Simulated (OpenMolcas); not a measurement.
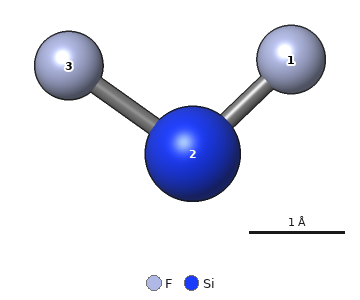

The structure as given in the input (ball-and-stick view, seen at a tilt; atoms are numbered from 1 in the order of the input). Bond lengths as drawn: F–Si 1.44 to 1.60 Å.

## SiF2: energy and gradient calculation (part 1 of 2)

- system: SiF2, SMILES F[Si]F
- method: OPBE/ANO-S-VDZP, UKS (OpenMolcas 26.06)

A bond length was changed on purpose from its optimised value.

What the program printed:
```
--- Start Module: gateway ---

                                              &GATEWAY

                       available to each process: 1.9 GB of memory, 1 thread

++    Symmetry information:
      ---------------------

                    Character Table for C1

                             E
                    a        1  x, y, xy, Rz, z, xz, Ry, yz, Rx, I
--

++    Basis set information:
      ----------------------

      Basis set label: F.ANO-S...3S2P1D.

      Electronic valence basis set:
      ------------------
      Associated Effective Charge   9.000000 au
      Associated Actual Charge      9.000000 au
      Nuclear Model: Point charge

      Shell  nPrim  nBasis  Cartesian Spherical Contaminant
         s      10       3        X
         p       6       2        X
         d       3       1                 X

      Basis set label: SI.ANO-S...4S3P1D.

      Electronic valence basis set:
      ------------------
      Associated Effective Charge  14.000000 au
      Associated Actual Charge     14.000000 au
      Nuclear Model: Point charge

      Shell  nPrim  nBasis  Cartesian Spherical Contaminant
         s      13       4        X
         p      10       3        X
         d       4       1                 X

      Basis set label: F.ANO-S...3S2P1D.

      Electronic valence basis set:
      ------------------
      Associated Effective Charge   9.000000 au
      Associated Actual Charge      9.000000 au
      Nuclear Model: Point charge

      Shell  nPrim  nBasis  Cartesian Spherical Contaminant
         s      10       3        X
         p       6       2        X
         d       3       1                 X
--

++    Molecular structure info:
      -------------------------

                    ************************************************
                    **** Cartesian Coordinates / bohr, angstrom ****
                    ************************************************

     Center  Label                x              y              z                     x              y              z
        1      F1               0.170453       2.111795       0.327801              0.090200       1.117514       0.173465
        2      SI2             -1.124198      -0.087683      -0.623799             -0.594900      -0.046400      -0.330100
        3      F3               0.809937      -2.268427       0.190295              0.428600      -1.200400       0.100700

                    ***************************************
                    *    InterNuclear Distances / bohr    *
                    ***************************************

               1 F1            2 SI2           3 F3
    1 F1       0.000000
    2 SI2      2.723852        0.000000
    3 F3       4.428792        3.026429        0.000000

                    *******************************************
                    *    InterNuclear Distances / angstrom    *
                    *******************************************

               1 F1            2 SI2           3 F3
    1 F1       0.000000
    2 SI2      1.441401        0.000000
    3 F3       2.343616        1.601517        0.000000
--

            Nuclear Potential Energy            106.18065807 au

--- Stop Module: gateway /rc=_RC_ALL_IS_WELL_ ---

--- Start Module: seward ---

                                              &SEWARD

                       available to each process: 1.9 GB of memory, 1 thread

               SEWARD will generate:
                  Multipole Moment integrals up to order  2
                  Kinetic Energy integrals
                  Nuclear Attraction integrals (point charge)
                  One-Electron Hamiltonian integrals
                  Velocity integrals
                  Orbital angular momentum around ( -0.1944  -0.0823  -0.1153 )
                  Velocity quadrupole around ( -0.1944  -0.0823  -0.1153 )
                  Two-Electron Repulsion integrals

                   Integrals are discarded if absolute value <: 1.00E-14
                   Integral cutoff threshold is set to       <: 1.00E-16

            Nuclear Potential Energy            106.18065807 au

      Basis set specifications :
      Symmetry species         a
      Basis functions           46

--- Stop Module: seward /rc=_RC_ALL_IS_WELL_ ---
--- Module seward spent 1 second ---

--- Start Module: scf ---

                                                &SCF

                       available to each process: 1.9 GB of memory, 1 thread

++    Input section:
      --------------

      Header of the integral files:

      Cartesian coordinates in angstrom:
      -----------------------------------------------------
      No.  Label        X            Y            Z
      -----------------------------------------------------
       1   F1         0.09020000   1.11751400   0.17346500
       2   SI2       -0.59490000  -0.04640000  -0.33010000
       3   F3         0.42860000  -1.20040000   0.10070000
      -----------------------------------------------------
      Nuclear repulsion energy =  106.18065807
--

++    Orbital specifications:
      -----------------------

      Symmetry species               1
                                     a
      Frozen orbitals                0
      Occupied orbitals alpha       16
      Occupied orbitals beta        16
      Secondary orbitals alpha      30
      Secondary orbitals beta       30
      Deleted orbitals               0
      Total number of orbitals      46
      Number of basis functions     46
--

      Molecular charge                           0.000

      Numerical integration parameters
      --------------------------------
      Radial quadrature type:                         MHL
      Size of radial grid:                            50
      Lebedev angular grid:                           23
      Angular grid pruned with the crowding factor:  1.00E+00
                                 and fading factor:  5.00E+00
      Screening threshold for integral computation:   1.00E-11
      Radial quadrature accuracy:                     1.00E-25
      Maximum batch size:                             128
      AO values are stored on disk
      The same grid will be used for all iterations.

      DFT functional specifications
      -----------------------------
      Using Libxc version: 6.2.2
      Please cite the following reference:
      S. Lehtola, C. Steigemann, M. J.T. Oliveira, and M. A.L. Marques.,  SoftwareX 7, 1–5 (2018) doi:10.1016/j.softx.2017.11.002

      * Handy & Cohen OPTX 01
        - N. C. Handy and A. J. Cohen.,  Mol. Phys. 99, 403 (2001) doi:10.1080/00268970010018431
      * Perdew, Burke & Ernzerhof
        - J. P. Perdew, K. Burke, and M. Ernzerhof.,  Phys. Rev. Lett. 77, 3865 (1996) doi:10.1103/PhysRevLett.77.3865
        - J. P. Perdew, K. Burke, and M. Ernzerhof.,  Phys. Rev. Lett. 78, 1396 (1997) doi:10.1103/PhysRevLett.78.1396

++    Optimization specifications:
      ----------------------------

      SCF Algorithm: Conventional USCF
      D(i)-D(i-1) density differences are used
      Number of density matrices in core                 5
      Maximum number of NDDO SCF iterations            400
      Maximum number of HF SCF iterations              400
      Threshold for SCF energy change             1.00E-09
      Threshold for density matrix                1.00E-04
      Threshold for Fock matrix                   1.50E-04
      Threshold for linear dependence             1.00E-09
      Threshold at which DIIS is turned on        1.50E-01
      Maximum depth in the DIIS procedure                5
      Maximum depth in the BFGS Hessian update          30
      Threshold at which QNR/C2DIIS is turned on  7.50E-02
      Threshold for Norm(delta) (QNR/C2DIIS)      1.00E-03
      All orbitals punched on: UHFORB
--

      Input vectors read from INPORB
      Orbital file label: *Guess orbitals
      Start orbitals are scrambled in order to introduce symmetry breaking

++ Convergence information
                               UHF OPBE       iterations: Energy and convergence statistics

Iter     Tot. OPBE       One-elec.       Two-elec.     Energy      Max Dij or  Max Fij      DNorm      TNorm      AccCon     Time
         Energy          Energy          Energy        Change      Delta Norm                                                in Sec.
   1  -488.845964968  -933.173403694   338.146780659   0.00E+00    5.16E-01*   1.47E-01*    8.31E+00   1.19E+02   None         0.
   2  -480.363983826  -896.592508215   310.047866322   8.48E+00*   4.62E-01*   3.84E-01*    9.52E+00   1.13E+02   EDIIS        0.
   3  -488.508771845  -926.223738551   331.534308639  -8.14E+00*   1.52E-01*   7.59E-02*    3.07E+00   1.18E+02   EDIIS        0.
   4  -489.103942260  -933.560260602   338.275660274  -5.95E-01*   1.96E-01*   3.49E-02*    1.28E+00   1.19E+02   EDIIS        0.
   5  -489.063867290  -930.797228156   335.552702800   4.01E-02*   4.81E-02*   2.31E-02*    7.97E-01   1.18E+02   EDIIS        0.
   6  -489.116872579  -932.052228277   336.754697631  -5.30E-02*   1.97E-02*   1.00E-02*    2.55E-01   1.18E+02   c2DIIS       0.
   7  -489.118254279  -932.488621483   337.189709138  -1.38E-03*   7.26E-02*   6.04E-03*    1.23E-01   1.19E+02   QNRc2DIIS    0.
   8  -489.117768683  -932.573030426   337.274603676   4.86E-04*   4.60E-02*   9.04E-03*    1.13E-01   1.19E+02   QNRc2DIIS    0.
   9  -489.118580127  -932.389606442   337.090368249  -8.11E-04*   1.12E-02*   1.98E-03*    6.73E-02   1.19E+02   QNRc2DIIS    0.
  10  -489.118619217  -932.447550638   337.148273355  -3.91E-05*   2.76E-03*   3.33E-04*    1.94E-02   1.19E+02   QNRc2DIIS    0.
  11  -489.118620918  -932.456078683   337.156799697  -1.70E-06*   1.06E-02*   2.01E-04*    4.54E-03   1.19E+02   QNRc2DIIS    0.
  12  -489.118622905  -932.449849459   337.150568487  -1.99E-06*   2.47E-03*   1.08E-04     1.85E-02   1.19E+02   QNRc2DIIS    0.
  13  -489.118622909  -932.451733468   337.152452492  -3.96E-09*   1.11E-03*   1.25E-04     4.34E-03   1.19E+02   QNRc2DIIS    0.
  14  -489.118623027  -932.452011415   337.152730321  -1.18E-07*   1.02E-04    6.74E-06     1.95E-03   1.19E+02   QNRc2DIIS    0.
  15  -489.118623028  -932.451963327   337.152682232  -7.42E-10    2.50E-05    2.63E-06     2.08E-04   1.19E+02   QNRc2DIIS    0.

       Convergence after  15 Iterations
--

 *****************************************************************************************************************************
 *                                             SCF/KS-DFT Program, Final results                                             *
 *                                                       Final Results                                                       *
 *****************************************************************************************************************************

::    Total KS-DFT energy                            -489.1186230282
      One-electron energy                            -932.4519633272
      Two-electron energy                             337.1526822322
      Nuclear repulsion energy                        106.1806580668
      Kinetic energy (interpolated)                   488.4930087478
      Virial theorem                                    1.0012807026
      Total spin, S(S+1)                                0.0000000000
      Total spin, S                                     0.0000000000
      Max non-diagonal density matrix element           0.0000136494
      Max non-diagonal Fock matrix element              0.0000009790

      All orbitals with orbital energies smaller than  E(LUMO)+0.5 are printed

++    Molecular orbitals:
      -------------------

      Title: UKS-DFT orbitals (alpha)

      Molecular orbitals for symmetry species 1: a
```

Run time: the OpenMolcas run behind this (3 atoms in its input) took 5.7 s (wall time) on one thread of Arm Neoverse V2. Command: `pymolcas job.input > job.log`. The host was shared with other jobs, which can slow a run.
